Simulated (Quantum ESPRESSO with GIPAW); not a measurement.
# 15N shielding of Si3N4 under strain

GIPAW runs (PBEsol, plane-wave PAW from pslibrary 1.0.0 recipes, cutoffs 55 and 340 Ry, one 5×5×5 mesh for all shielding runs; Quantum ESPRESSO with GIPAW, a patched development version; no spin-orbit coupling, no macroscopic shape term) on Si3N4, space group Fd-3m before straining. The cell below is strained equally along all axes, and the atoms are relaxed in pw.x at each strain, zero included.

```xyz
14
Lattice="0.0000 3.8382 3.8382 3.8382 0.0000 3.8382 3.8382 3.8382 0.0000" Properties=species:S:1:pos:R:3 pbc="T T T"
Si    5.7574    5.7574    5.7574
Si    3.8382    3.8382    3.8382
Si    2.8787    0.9596    2.8787
Si    2.8787    2.8787    0.9596
Si    0.9596    2.8787    2.8787
Si    0.9596    0.9596    0.9596
N     4.8538    4.8538    2.8227
N     4.7418    6.7729    4.7418
N     2.8227    2.8227    2.8227
N     6.7729    4.7418    4.7418
N     4.8538    2.8227    4.8538
N     4.7418    4.7418    6.7729
N     2.8227    4.8538    4.8538
N     6.7729    6.7729    6.7729
```

The cell is an entry of the Crystallography Open Database; it need not be the form that is stable at ambient conditions.

The bonds are those of N (atom 7; bound to Si4). One row is withheld.

```csv
strain (%),mean bond (Å),σ_iso Si(1) (ppm),σ_iso Si(2) (ppm),σ_iso N (ppm),span N (ppm)
-2,1.8022,383.58,571.29,121.82,14.5
-1.5,1.8112,383.13,569.31,118.09,14.8
-1,1.8203,382.57,567.26,114.23,15.1
0,1.8384,381.15,563.00,106.11,15.8
+0.5,1.8474,?,?,?,?
+1,1.8564,379.30,558.48,97.43,16.6
+2,1.8744,377.01,553.71,88.18,17.5
```

**Task.** Fit σ_iso of N against strain, judge whether a straight line is enough, and predict the withheld row at +0.5 %.

1. With n = 6: Σx = -1.500, Σy = 645.86, Σx² = 12.2500, Σxy = -261.215.

2. Slope b = (nΣxy − ΣxΣy)/(nΣx² − (Σx)²) = -8.40 ppm per %, intercept a = (Σy − bΣx)/n = 105.54 ppm.

3. Residuals (run less line), in the order of the table: -0.52, -0.05, +0.29, +0.57, +0.29, -0.56 ppm. They bend in one sense; the largest is 1.7 % of the range of σ, so a line serves for most purposes and a parabola takes up the rest: σ = 106.11 − 8.407 x − 0.277 x², with residuals of 0.01 ppm or less.

4. At +0.5 % (inside the fitted range) the line gives 101.34 ppm and the parabola 101.83 ppm.

5. The run gives:

```csv
strain (%),mean bond (Å),σ_iso Si(1) (ppm),σ_iso Si(2) (ppm),σ_iso N (ppm),span N (ppm)
+0.5,1.8474,380.28,560.77,101.84,16.2
```

Prediction less run: the line misses by -0.50 ppm, the parabola by -0.01 ppm. By the parabola, a strain of +1 % changes σ of N by -8.68 ppm and one of −1 % by +8.13 ppm; the mean slope is -8.40 ppm per %, or 4.7 ppm for 0.01 Å of mean bond length. The shift moves the opposite way, scaled by the slope of a reference line. Over the table σ of Si(1) goes from 383.58 to 377.01 ppm. Over the table σ of Si(2) goes from 571.29 to 553.71 ppm. Zero strain is the database's lattice with relaxed atoms, not this functional's rest cell, and neither cutoff nor mesh was tested for the slopes. The omitted shape term, common to all sites, changes with strain too. This build of gipaw.x prints that it is not audited and that its numbers are no references by themselves. The relaxations ran on cheaper settings and stop at small residual forces, which adds noise that small residuals can't be told from.

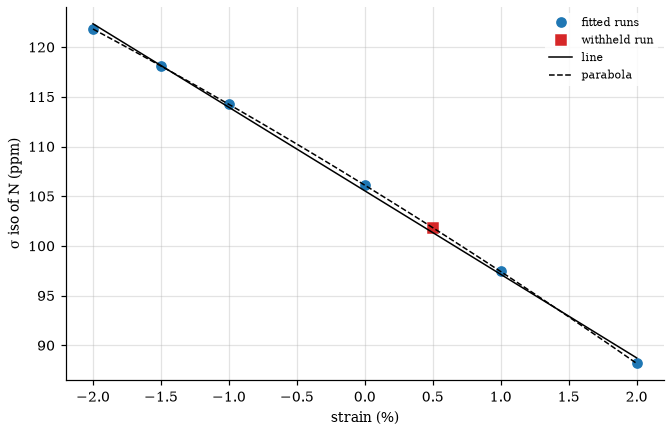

σ_iso of N against strain.

Measured cost of this study's runs, whether or not they are used above (PBEsol, Si3N4, 14 atoms, k-mesh 5×5×5, cutoff 55 Ry), all on 4 MPI ranks of Arm Neoverse V1, shared host:

| program | run | runs | wall time |
| --- | --- | --- | --- |
| Quantum ESPRESSO's pw.x | SCF | 7 | 32 to 48 s each |
| Quantum ESPRESSO's gipaw.x | NMR shieldings | 7 | 4.3 to 6.8 min each |

Each time is that of one step. Some steps read the files of earlier runs, which need not all be listed here.

[Banner, clock, file and message-heading lines were taken out of the pw.x and gipaw.x logs.]

[Logs are printed without paths, hosts, clocks, repeated set-up lines and the standing remarks that a program may print on its own settings, such as how far it seeks lower states.]

[Hosts, paths, dates, database ids (printed as entryN), source tags and the programs' standing remarks are cut or masked in the printed files.]

[This study's Quantum ESPRESSO runs used a patched development version (8.0dev).]
